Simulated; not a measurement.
# Lu₂CCl₂: geometry relaxation (part 1 of 3)

The run: geometry relaxation of Lu₂CCl₂ (R-3m, 5 atoms in the cell). Method and program: DFT PBEsol, scalar-relativistic, plane waves, PAW, no spin polarisation.

The structure derives from a Materials Project entry. Figures and captions count atoms from 1; the log counts them from 0 in places.

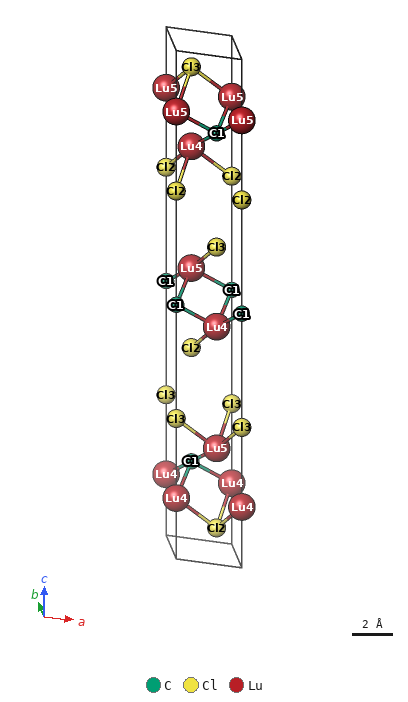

The starting structure (ball-and-stick view of the cell 3 times as large as that of the calculation, set on its symmetry axes, seen at an oblique angle; atoms are numbered from 1 in the order of the input). An atom can appear more than once, as a periodic image.

**Input**
```yaml
crystal:
  lattice:
    - [1.79936903, 1.03886619, 9.18300529]
    - [-1.79936903, 1.03886619, 9.18300529]
    - [0.0, -2.07773239, 9.18300529]
  atoms:
    - { symbol: C, position: [0.5, 0.5, 0.5] }
    - { symbol: Cl, position: [0.72379356, 0.72379356, 0.72379356] }
    - { symbol: Cl, position: [0.27620644, 0.27620644, 0.27620644] }
    - { symbol: Lu, position: [0.11974589, 0.11974589, 0.11974589] }
    - { symbol: Lu, position: [0.88025411, 0.88025411, 0.88025411] }
basis:
  ecutwfc: 420
kpoints:
  mp_grid: { grid: [9, 9, 9] }
hamiltonian:
  xc: pbesol
scf:
  occupations: { method: gaussian, width: 0.02 }
output:
  forces: true
  stress: true
  eigenvalues: true
  write_density: true
  write_potential: true
  elf: true
  volumetric_format: npy
relax:
  adjacent_minimum: "off"
  f_tol: 0.005
  max_steps: 80
  cell: { stress_tol: 0.05 }
```

Launch command:
```bash
dft run input.yaml --threads 8 --pin off --max-ram 14336MiB --backend cpu --events-out ev --progress --plain --runs-dir out
```

**Output**
```
basis.fft_grid_basis auto: the FFT boxes are laid along the combinations [[1, -1, 0], [0, 1, 0], [0, -1, 1]] of the cell's own vectors, 3.599, 9.415 and 3.599 Å long. The dense box has 25×64×25 points. Along the cell's own vectors, as sized, it would have 64×64×64, 6.55 times as many. Of the 12 symmetry operations that the crystal satisfies within crystal.symmetry.tolerance (time reversal apart; of a slab, those that keep its plane) the dense box along the cell's own vectors carries 12, and the one as laid loses 8 of those. basis.fft_grid_basis: typed keeps the cell's own vectors: state it where this run's energies or levels are differenced outside the engine with another run's, or held beside a run that keeps those vectors. Those combinations have planes normal to reciprocal vector 3, as the cell's own vectors have. Each planar average written beside output.write_density, output.write_potential has a row for each plane of the box: 25. The volumetric files lie along those combinations, not along the cell's own vectors: a cube or XSF file states them, and fields.json those of NumPy files.
Engine: dft, aarch64-unknown-linux-gnu
Pseudopotentials: kind: paw
Pseudopotential: C, paw, valence charge 4, recommended cutoff 420 eV (normal), C.paw
Pseudopotential: Cl, paw, valence charge 7, recommended cutoff 420 eV (normal), Cl.paw
Pseudopotential: Lu, paw, valence charge 25, recommended cutoff 420 eV (normal), Lu.paw
Functional definition: PBEsol
  exchange = pbesol_x
  correlation = pbesol_c
Crystal: 5 atoms, lattice volume = 102.995 Å³
Basis set: ecut = 420 eV, 1987 PW (Γ), FFT grids on a1−a2, a2, −a2+a3, exchange–correlation on 50×128×50 points (8 copies of the dense FFT grid, shifted against one another)
Bands: 41, of which v1, the nominal top of the filled ones, is band 34 counted from 1 (33 counted from 0)
Symmetry: 12 space group operations
Space group: R-3m (ITA 166), of the structure as read, at distance tolerance 4.7e-5 Å
k-points: 85 of 729
Non-local potential: C, projectors of the file, l = 0: 2, l = 1: 2, l = 2: 1
Non-local potential: Cl, projectors of the file, l = 0: 2, l = 1: 2, l = 2: 2
Non-local potential: Lu, projectors of the file, l = 0: 3, l = 1: 2, l = 2: 2, l = 3: 3
PAW form: soft (Blöchl's): semilocal exchange-correlation on the pseudo side does not see the compensation charge
PAW frozen core: C, regenerated for the run's functional, and the local potential with it (the file was generated under x = pbe(κ = 0.804, μ = 0.2195149727645171), c = pbe(β = 0.06672455060314922))
PAW frozen core: Cl, regenerated for the run's functional, and the local potential with it (the file was generated under x = pbe(κ = 0.804, μ = 0.2195149727645171), c = pbe(β = 0.06672455060314922))
PAW frozen core: Lu, regenerated for the run's functional, and the local potential with it (the file was generated under x = pbe(κ = 0.804, μ = 0.2195149727645171), c = pbe(β = 0.06672455060314922))
PAW one-centre angular grid: C, 110 points (default); XC on 64 Gauss nodes
PAW one-centre angular grid: Cl, 110 points (default); XC on 64 Gauss nodes
PAW one-centre angular grid: Lu, 590 points (default); XC on 64 Gauss nodes
Initial density: superposition of atomic densities (neutral atoms: chi_scale 0, normalization atom), corrected by the library's trained network
Initial wavefunctions: pseudopotential atomic-orbital guess
Functional: x = pbesol(κ = 0.804, μ = 0.12345679012345678), c = pbesol(β = 0.046)
SCF iter   1: F=—  HF=-31599.141092 eV  |F-HF|=—  |Δ(HF+E_count)|=         —  Δρ=5.90e-3  dr2=5.91e-2  ethr=1.77e-3  ⟨swp⟩=7.2  Hψ=16621  notcnv=0  defer=3
preconditioner: auto → Resta (q_TF=auto, 2.546 Å⁻¹)  ε∞=6.0  [insulator: Δε(μ)=0.828 eV  Ē_g=13.146 eV  σ=0.020 eV  W_gap=1.00  n_scr=30 (ndim 8)  ℏωp=29.3 eV  f_vac=0.125  D(μ)=0.00/eV (n_scr^D=0)  ε∞_Penn≈6.0]
SCF iter   2: F=—  HF=-31599.123681 eV  |F-HF|=—  |Δ(HF+E_count)|=   1.74e-2  Δρ=2.14e-3  dr2=8.34e-3  ethr=8.69e-5  ⟨swp⟩=4.0  Hψ=8128  notcnv=0  defer=178
SCF iter   3: F=—  HF=-31599.122718 eV  |F-HF|=—  |Δ(HF+E_count)|=   9.62e-4  Δρ=7.59e-4  dr2=3.90e-4  ethr=1.23e-5  ⟨swp⟩=3.2  Hψ=6151  notcnv=0  defer=178
SCF iter   4: F=—  HF=-31599.122826 eV  |F-HF|=—  |Δ(HF+E_count)|=   1.08e-4  Δρ=2.64e-4  dr2=8.14e-5  ethr=5.73e-7  ⟨swp⟩=2.2  Hψ=6558  notcnv=0  defer=178
SCF iter   5: F=—  HF=-31599.122900 eV  |F-HF|=—  |Δ(HF+E_count)|=   7.42e-5  Δρ=1.77e-4  dr2=2.55e-5  ethr=1.20e-7  ⟨swp⟩=3.1  Hψ=7651  notcnv=0  defer=178
SCF iter   6: F=—  HF=-31599.122875 eV  |F-HF|=—  |Δ(HF+E_count)|=   2.59e-5  Δρ=5.49e-5  dr2=3.21e-6  ethr=3.75e-8  ⟨swp⟩=3.0  Hψ=8590  notcnv=0  defer=178
SCF iter   7: F=—  HF=-31599.122881 eV  |F-HF|=—  |Δ(HF+E_count)|=   5.99e-6  Δρ=1.45e-5  dr2=4.78e-7  ethr=4.72e-9  ⟨swp⟩=2.2  Hψ=6175  notcnv=0  defer=178
SCF iter   8: F=-31599.122882 eV  HF=-31599.122881 eV  |F-HF|=6.21e-8  |Δ(HF+E_count)|=   8.93e-7  Δρ=5.17e-6  dr2=5.24e-8  ethr=1.47e-10  ⟨swp⟩=21.6  Hψ=42532  notcnv=0
SCF 1 converged in 8 iterations: F = -31599.122882 eV  dr2 = 5.24e-8
  Residual-converged pass: ⟨swp⟩=1.0  Hψ=3827  notcnv=0  max |occ|·‖R‖ = 7.0e-9 eV (tolerance 1.0e-8 eV)  dr2=5.24e-8  dr2_onsite=1.24e-8  max |Δocc| = 3.5e-230
  greatest PAW one-centre occupation: 0.998 electrons in one spin orbital (limit 2), on the Lu atom at site 4 (counted from 0), in its partial waves of l = 0
relax step   1: F+E_penalty+E_count = -31599.12288155 eV  Δ(F+E_penalty+E_count) = +0.000e0 eV  max|allowed force component| = 2.228e-1 eV/Å  Δτ_max = 0.0000 Å  P = -2.415 GPa  Ω = 102.995 Å³  (8 SCF iters, dr2 threshold 1.00e-7 eV, accepted)
Crystal: 5 atoms, lattice volume = 100.542 Å³
Basis set: ecut = 420 eV, 1927 PW (Γ), FFT grids on a1−a2, a2, −a2+a3, exchange–correlation on 50×128×50 points (8 copies of the dense FFT grid, shifted against one another)
Initial density: handed on by an earlier stage of this run
Initial wavefunctions: those handed on with the density
iter 1 solved again at ethr=4.85e-4 eV; its pass at ethr=3.10e-3 eV (dr2=3.30e-1 eV) is discarded
SCF iter   1: F=—  HF=-31599.179859 eV  |F-HF|=—  |Δ(HF+E_count)|=         —  Δρ=1.38e-2  dr2=3.30e-1  ethr=4.85e-4  ⟨swp⟩=2.3  Hψ=25666  notcnv=0
preconditioner: auto → Resta (q_TF=auto, 2.556 Å⁻¹)  ε∞=6.0  [insulator: Δε(μ)=1.039 eV  Ē_g=13.244 eV  σ=0.020 eV  W_gap=1.00  n_scr=30 (ndim 8)  ℏωp=29.6 eV  f_vac=0.146  D(μ)=0.00/eV (n_scr^D=0)  ε∞_Penn≈6.0]
SCF iter   2: F=—  HF=-31599.112539 eV  |F-HF|=—  |Δ(HF+E_count)|=   6.73e-2  Δρ=5.02e-3  dr2=3.49e-2  ethr=4.85e-4  ⟨swp⟩=4.8  Hψ=7141  notcnv=0
SCF iter   3: F=—  HF=-31599.103773 eV  |F-HF|=—  |Δ(HF+E_count)|=   8.77e-3  Δρ=2.42e-3  dr2=5.39e-3  ethr=5.13e-5  ⟨swp⟩=5.3  Hψ=8024  notcnv=0  defer=182
SCF iter   4: F=—  HF=-31599.102686 eV  |F-HF|=—  |Δ(HF+E_count)|=   1.09e-3  Δρ=8.47e-4  dr2=9.96e-4  ethr=7.93e-6  ⟨swp⟩=4.2  Hψ=8769  notcnv=0  defer=182
SCF iter   5: F=—  HF=-31599.102535 eV  |F-HF|=—  |Δ(HF+E_count)|=   1.52e-4  Δρ=7.27e-4  dr2=4.47e-4  ethr=1.47e-6  ⟨swp⟩=3.8  Hψ=10373  notcnv=0  defer=182
SCF iter   6: F=—  HF=-31599.102162 eV  |F-HF|=—  |Δ(HF+E_count)|=   3.73e-4  Δρ=2.72e-4  dr2=1.08e-4  ethr=6.57e-7  ⟨swp⟩=3.0  Hψ=7480  notcnv=0  defer=182
SCF iter   7: F=—  HF=-31599.102196 eV  |F-HF|=—  |Δ(HF+E_count)|=   3.42e-5  Δρ=8.62e-5  dr2=1.37e-5  ethr=1.58e-7  ⟨swp⟩=2.2  Hψ=6314  notcnv=0  defer=182
SCF iter   8: F=—  HF=-31599.102204 eV  |F-HF|=—  |Δ(HF+E_count)|=   8.09e-6  Δρ=2.45e-5  dr2=1.22e-6  ethr=2.01e-8  ⟨swp⟩=3.1  Hψ=8319  notcnv=0  defer=182
SCF iter   9: F=-31599.102206 eV  HF=-31599.102205 eV  |F-HF|=6.72e-8  |Δ(HF+E_count)|=   1.37e-6  Δρ=1.04e-5  dr2=8.33e-8  ethr=7.35e-10  ⟨swp⟩=23.6  Hψ=51315  notcnv=0
SCF 2 converged in 9 iterations: F = -31599.102206 eV  dr2 = 8.33e-8
  Residual-converged pass: ⟨swp⟩=1.0  Hψ=3827  notcnv=0  max |occ|·‖R‖ = 7.1e-9 eV (tolerance 1.0e-8 eV)  dr2=8.33e-8  dr2_onsite=3.24e-8  max |Δocc| = 6.6e-234
relax step   2: F+E_penalty+E_count = -31599.10220552 eV  Δ(F+E_penalty+E_count) = +2.068e-2 eV  max|allowed force component| = 7.071e-1 eV/Å  Δτ_max = 0.1102 Å  P = +3.167 GPa  Ω = 100.542 Å³  energy of the carried Pulay correction = +1.170e-3 eV  (9 SCF iters, dr2 threshold 5.00e-7 eV, rejected (line search))
Crystal: 5 atoms, lattice volume = 100.755 Å³
iter 1 solved again at ethr=3.02e-4 eV; its pass at ethr=3.10e-3 eV (dr2=2.05e-1 eV) is discarded
SCF iter   1: F=—  HF=-31599.200544 eV  |F-HF|=—  |Δ(HF+E_count)|=         —  Δρ=1.17e-2  dr2=2.02e-1  ethr=3.02e-4  ⟨swp⟩=2.2  Hψ=22956  notcnv=0
preconditioner: auto → Resta (q_TF=auto, 2.555 Å⁻¹)  ε∞=6.0  [insulator: Δε(μ)=0.670 eV  Ē_g=13.196 eV  σ=0.020 eV  W_gap=1.00  n_scr=30 (ndim 8)  ℏωp=29.6 eV  f_vac=0.121  D(μ)=0.00/eV (n_scr^D=0)  ε∞_Penn≈6.0]
SCF iter   2: F=—  HF=-31599.155280 eV  |F-HF|=—  |Δ(HF+E_count)|=   4.53e-2  Δρ=4.48e-3  dr2=2.55e-2  ethr=2.97e-4  ⟨swp⟩=4.5  Hψ=7153  notcnv=0  defer=2
SCF iter   3: F=—  HF=-31599.148273 eV  |F-HF|=—  |Δ(HF+E_count)|=   7.01e-3  Δρ=1.96e-3  dr2=3.66e-3  ethr=3.75e-5  ⟨swp⟩=4.5  Hψ=8393  notcnv=0  defer=186
SCF iter   4: F=—  HF=-31599.147810 eV  |F-HF|=—  |Δ(HF+E_count)|=   4.63e-4  Δρ=7.82e-4  dr2=7.88e-4  ethr=5.38e-6  ⟨swp⟩=3.9  Hψ=8674  notcnv=0  defer=186
SCF iter   5: F=—  HF=-31599.147748 eV  |F-HF|=—  |Δ(HF+E_count)|=   6.19e-5  Δρ=5.58e-4  dr2=3.11e-4  ethr=1.16e-6  ⟨swp⟩=3.0  Hψ=9271  notcnv=0  defer=186
SCF iter   6: F=—  HF=-31599.147489 eV  |F-HF|=—  |Δ(HF+E_count)|=   2.59e-4  Δρ=2.21e-4  dr2=7.42e-5  ethr=4.58e-7  ⟨swp⟩=3.0  Hψ=8120  notcnv=0  defer=186
SCF iter   7: F=—  HF=-31599.147536 eV  |F-HF|=—  |Δ(HF+E_count)|=   4.70e-5  Δρ=5.87e-5  dr2=6.06e-6  ethr=1.09e-7  ⟨swp⟩=2.0  Hψ=5716  notcnv=0  defer=186
SCF iter   8: F=—  HF=-31599.147541 eV  |F-HF|=—  |Δ(HF+E_count)|=   4.42e-6  Δρ=2.28e-5  dr2=6.17e-7  ethr=8.92e-9  ⟨swp⟩=2.9  Hψ=7663  notcnv=0  defer=186
SCF iter   9: F=—  HF=-31599.147542 eV  |F-HF|=—  |Δ(HF+E_count)|=   1.26e-6  Δρ=5.36e-6  dr2=2.76e-8  ethr=9.08e-10  ⟨swp⟩=2.4  Hψ=6462  notcnv=0  defer=186
SCF iter  10: F=—  HF=-31599.147542 eV  |F-HF|=—  |Δ(HF+E_count)|=   8.42e-8  Δρ=2.65e-6  dr2=6.90e-9  ethr=4.06e-11  ⟨swp⟩=3.2  Hψ=8166  notcnv=0  defer=186
SCF iter  11: F=—  HF=-31599.147542 eV  |F-HF|=—  |Δ(HF+E_count)|=   1.12e-8  Δρ=5.15e-7  dr2=4.20e-10  ethr=1.02e-11  ⟨swp⟩=2.2  Hψ=6180  notcnv=0  defer=186
SCF iter  12: F=—  HF=-31599.147542 eV  |F-HF|=—  |Δ(HF+E_count)|=   1.68e-9  Δρ=2.05e-7  dr2=4.06e-11  ethr=1.00e-12  ⟨swp⟩=17.0  Hψ=37243  notcnv=0
SCF iter  13: F=-31599.147542 eV  HF=-31599.147542 eV  |F-HF|=0.00e0  |Δ(HF+E_count)|=  1.02e-10  Δρ=9.61e-8  dr2=8.62e-12  ethr=1.00e-12  ⟨swp⟩=9.1  Hψ=25518  notcnv=0
SCF 3 converged in 13 iterations: F = -31599.147542 eV  dr2 = 8.62e-12
relax step   3: F+E_penalty+E_count = -31599.14754215 eV  Δ(F+E_penalty+E_count) = -2.466e-2 eV  max|allowed force component| = 1.850e-1 eV/Å  Δτ_max = 0.0205 Å  P = -0.100 GPa  Ω = 100.755 Å³  energy of the carried Pulay correction = +1.068e-3 eV  (13 SCF iters, accepted)
Crystal: 5 atoms, lattice volume = 102.082 Å³
Basis set: ecut = 420 eV, 1957 PW (Γ), FFT grids on a1−a2, a2, −a2+a3, exchange–correlation on 50×128×50 points (8 copies of the dense FFT grid, shifted against one another)
iter 1 solved again at ethr=1.17e-4 eV; its pass at ethr=3.10e-3 eV (dr2=7.98e-2 eV) is discarded
SCF iter   1: F=—  HF=-31599.170779 eV  |F-HF|=—  |Δ(HF+E_count)|=         —  Δρ=5.38e-3  dr2=7.72e-2  ethr=1.17e-4  ⟨swp⟩=2.9  Hψ=23207  notcnv=0
preconditioner: auto → Resta (q_TF=auto, 2.550 Å⁻¹)  ε∞=6.0  [insulator: Δε(μ)=0.871 eV  Ē_g=13.188 eV  σ=0.020 eV  W_gap=1.00  n_scr=30 (ndim 8)  ℏωp=29.4 eV  f_vac=0.140  D(μ)=0.00/eV (n_scr^D=0)  ε∞_Penn≈6.0]
SCF iter   2: F=—  HF=-31599.154759 eV  |F-HF|=—  |Δ(HF+E_count)|=   1.60e-2  Δρ=2.40e-3  dr2=1.82e-2  ethr=1.14e-4  ⟨swp⟩=4.4  Hψ=7065  notcnv=0  defer=4
SCF iter   3: F=—  HF=-31599.149834 eV  |F-HF|=—  |Δ(HF+E_count)|=   4.92e-3  Δρ=7.54e-4  dr2=1.27e-3  ethr=2.67e-5  ⟨swp⟩=4.8  Hψ=7781  notcnv=0  defer=8
SCF iter   4: F=—  HF=-31599.149635 eV  |F-HF|=—  |Δ(HF+E_count)|=   1.99e-4  Δρ=3.29e-4  dr2=2.28e-4  ethr=1.87e-6  ⟨swp⟩=3.5  Hψ=7551  notcnv=0  defer=3
SCF iter   5: F=—  HF=-31599.149662 eV  |F-HF|=—  |Δ(HF+E_count)|=   2.73e-5  Δρ=2.26e-4  dr2=4.45e-5  ethr=3.36e-7  ⟨swp⟩=3.4  Hψ=8578  notcnv=0  defer=3
SCF iter   6: F=—  HF=-31599.149676 eV  |F-HF|=—  |Δ(HF+E_count)|=   1.41e-5  Δρ=1.43e-4  dr2=1.91e-5  ethr=6.54e-8  ⟨swp⟩=3.1  Hψ=8759  notcnv=0  defer=3
SCF iter   7: F=—  HF=-31599.149689 eV  |F-HF|=—  |Δ(HF+E_count)|=   1.24e-5  Δρ=5.41e-5  dr2=4.92e-6  ethr=2.80e-8  ⟨swp⟩=3.9  Hψ=9354  notcnv=0  defer=3
SCF iter   8: F=—  HF=-31599.149696 eV  |F-HF|=—  |Δ(HF+E_count)|=   6.78e-6  Δρ=2.64e-5  dr2=6.90e-7  ethr=7.23e-9  ⟨swp⟩=2.0  Hψ=5619  notcnv=0  defer=3
SCF iter   9: F=-31599.149698 eV  HF=-31599.149698 eV  |F-HF|=1.61e-7  |Δ(HF+E_count)|=   2.03e-6  Δρ=5.65e-6  dr2=4.39e-8  ethr=7.35e-10  ⟨swp⟩=18.4  Hψ=47371  notcnv=0
SCF 4 converged in 9 iterations: F = -31599.149698 eV  dr2 = 4.39e-8
  Residual-converged pass: ⟨swp⟩=1.0  Hψ=3826  notcnv=0  max |occ|·‖R‖ = 7.0e-9 eV (tolerance 1.0e-8 eV)  dr2=4.39e-8  dr2_onsite=1.29e-9  max |Δocc| = 1.1e-211
relax step   4: F+E_penalty+E_count = -31599.14969785 eV  Δ(F+E_penalty+E_count) = -2.156e-3 eV  max|allowed force component| = 8.267e-2 eV/Å  Δτ_max = 0.0537 Å  P = +0.378 GPa  Ω = 102.082 Å³  energy of the carried Pulay correction = +4.321e-4 eV  (9 SCF iters, dr2 threshold 5.00e-7 eV, accepted)
Crystal: 5 atoms, lattice volume = 103.036 Å³
Basis set: ecut = 420 eV, 1993 PW (Γ), FFT grids on a1−a2, a2, −a2+a3, exchange–correlation on 50×128×50 points (8 copies of the dense FFT grid, shifted against one another)
iter 1 solved again at ethr=4.28e-5 eV; its pass at ethr=3.10e-3 eV (dr2=2.91e-2 eV) is discarded
SCF iter   1: F=—  HF=-31599.157936 eV  |F-HF|=—  |Δ(HF+E_count)|=         —  Δρ=2.31e-3  dr2=2.82e-2  ethr=4.28e-5  ⟨swp⟩=3.5  Hψ=23941  notcnv=0
preconditioner: auto → Resta (q_TF=auto, 2.546 Å⁻¹)  ε∞=5.9  [insulator: Δε(μ)=0.827 eV  Ē_g=13.181 eV  σ=0.020 eV  W_gap=1.00  n_scr=30 (ndim 8)  ℏωp=29.3 eV  f_vac=0.145  D(μ)=0.00/eV (n_scr^D=0)  ε∞_Penn≈5.9]
SCF iter   2: F=—  HF=-31599.153213 eV  |F-HF|=—  |Δ(HF+E_count)|=   4.72e-3  Δρ=1.00e-3  dr2=6.18e-3  ethr=4.15e-5  ⟨swp⟩=4.5  Hψ=6686  notcnv=0  defer=3
SCF iter   3: F=—  HF=-31599.151805 eV  |F-HF|=—  |Δ(HF+E_count)|=   1.41e-3  Δρ=4.64e-4  dr2=6.42e-4  ethr=9.08e-6  ⟨swp⟩=4.3  Hψ=7191  notcnv=0  defer=1
SCF iter   4: F=—  HF=-31599.151745 eV  |F-HF|=—  |Δ(HF+E_count)|=   6.04e-5  Δρ=3.02e-4  dr2=1.71e-4  ethr=9.44e-7  ⟨swp⟩=3.4  Hψ=8324  notcnv=0  defer=1
SCF iter   5: F=—  HF=-31599.151664 eV  |F-HF|=—  |Δ(HF+E_count)|=   8.11e-5  Δρ=1.86e-4  dr2=4.09e-5  ethr=2.52e-7  ⟨swp⟩=3.4  Hψ=9202  notcnv=0
SCF iter   6: F=—  HF=-31599.151671 eV  |F-HF|=—  |Δ(HF+E_count)|=   7.46e-6  Δρ=7.54e-5  dr2=6.88e-6  ethr=6.02e-8  ⟨swp⟩=3.3  Hψ=8586  notcnv=0
SCF iter   7: F=—  HF=-31599.151684 eV  |F-HF|=—  |Δ(HF+E_count)|=   1.27e-5  Δρ=2.43e-5  dr2=1.07e-6  ethr=1.01e-8  ⟨swp⟩=2.0  Hψ=5903  notcnv=0
SCF iter   8: F=-31599.151687 eV  HF=-31599.151687 eV  |F-HF|=1.86e-7  |Δ(HF+E_count)|=   2.81e-6  Δρ=6.19e-6  dr2=6.54e-8  ethr=7.35e-10  ⟨swp⟩=19.9  Hψ=51195  notcnv=0
SCF 5 converged in 8 iterations: F = -31599.151687 eV  dr2 = 6.54e-8
relax step   5: F+E_penalty+E_count = -31599.15168677 eV  Δ(F+E_penalty+E_count) = -1.989e-3 eV  max|allowed force component| = 4.654e-2 eV/Å  Δτ_max = 0.0183 Å  P = +0.102 GPa  Ω = 103.036 Å³  energy of the carried Pulay correction = -1.929e-5 eV  (8 SCF iters, dr2 threshold 5.00e-7 eV, accepted)
Crystal: 5 atoms, lattice volume = 103.464 Å³
iter 1 solved again at ethr=8.94e-6 eV; its pass at ethr=3.10e-3 eV (dr2=6.08e-3 eV) is discarded
SCF iter   1: F=—  HF=-31599.153064 eV  |F-HF|=—  |Δ(HF+E_count)|=         —  Δρ=1.05e-3  dr2=6.23e-3  ethr=8.94e-6  ⟨swp⟩=3.2  Hψ=19653  notcnv=0
preconditioner: auto → Resta (q_TF=auto, 2.544 Å⁻¹)  ε∞=5.9  [insulator: Δε(μ)=0.827 eV  Ē_g=13.185 eV  σ=0.020 eV  W_gap=1.00  n_scr=30 (ndim 8)  ℏωp=29.2 eV  f_vac=0.147  D(μ)=0.00/eV (n_scr^D=0)  ε∞_Penn≈5.9]
SCF iter   2: F=—  HF=-31599.152015 eV  |F-HF|=—  |Δ(HF+E_count)|=   1.05e-3  Δρ=4.34e-4  dr2=1.29e-3  ethr=8.94e-6  ⟨swp⟩=3.1  Hψ=5868  notcnv=0
SCF iter   3: F=—  HF=-31599.151730 eV  |F-HF|=—  |Δ(HF+E_count)|=   2.84e-4  Δρ=1.93e-4  dr2=1.27e-4  ethr=1.90e-6  ⟨swp⟩=3.1  Hψ=6436  notcnv=0  defer=1
SCF iter   4: F=—  HF=-31599.151704 eV  |F-HF|=—  |Δ(HF+E_count)|=   2.67e-5  Δρ=9.59e-5  dr2=2.66e-5  ethr=1.87e-7  ⟨swp⟩=2.2  Hψ=6305  notcnv=0
SCF iter   5: F=—  HF=-31599.151707 eV  |F-HF|=—  |Δ(HF+E_count)|=   3.32e-6  Δρ=7.25e-5  dr2=5.93e-6  ethr=3.92e-8  ⟨swp⟩=3.9  Hψ=9641  notcnv=0
SCF iter   6: F=—  HF=-31599.151703 eV  |F-HF|=—  |Δ(HF+E_count)|=   3.76e-6  Δρ=4.36e-5  dr2=1.76e-6  ethr=8.71e-9  ⟨swp⟩=3.1  Hψ=9052  notcnv=0
SCF iter   7: F=—  HF=-31599.151706 eV  |F-HF|=—  |Δ(HF+E_count)|=   2.78e-6  Δρ=1.50e-5  dr2=3.10e-7  ethr=2.58e-9  ⟨swp⟩=3.2  Hψ=8660  notcnv=0
SCF iter   8: F=-31599.151706 eV  HF=-31599.151706 eV  |F-HF|=9.18e-8  |Δ(HF+E_count)|=   3.86e-7  Δρ=6.32e-6  dr2=4.81e-8  ethr=1.99e-10  ⟨swp⟩=18.3  Hψ=46345  notcnv=0
SCF 6 converged in 8 iterations: F = -31599.151706 eV  dr2 = 4.81e-8
  Residual-converged pass: ⟨swp⟩=1.0  Hψ=3827  notcnv=0  max |occ|·‖R‖ = 7.1e-9 eV (tolerance 1.0e-8 eV)  dr2=4.81e-8  dr2_onsite=3.60e-8  max |Δocc| = 3.1e-201
relax step   6: F+E_penalty+E_count = -31599.15170648 eV  Δ(F+E_penalty+E_count) = -1.971e-5 eV  max|allowed force component| = 3.320e-3 eV/Å  Δτ_max = 0.0098 Å  P = +0.005 GPa  Ω = 103.464 Å³  energy of the carried Pulay correction = -2.207e-4 eV  (8 SCF iters, dr2 threshold 1.35e-7 eV, accepted)
```

Timing: the PBEsol cell relaxation behind this (5 atoms in its input) needed 33 s on 8 threads of Arm Neoverse V2, with a peak memory of 0.72 GiB. The host was shared, so the time is rough. The program was a development build.
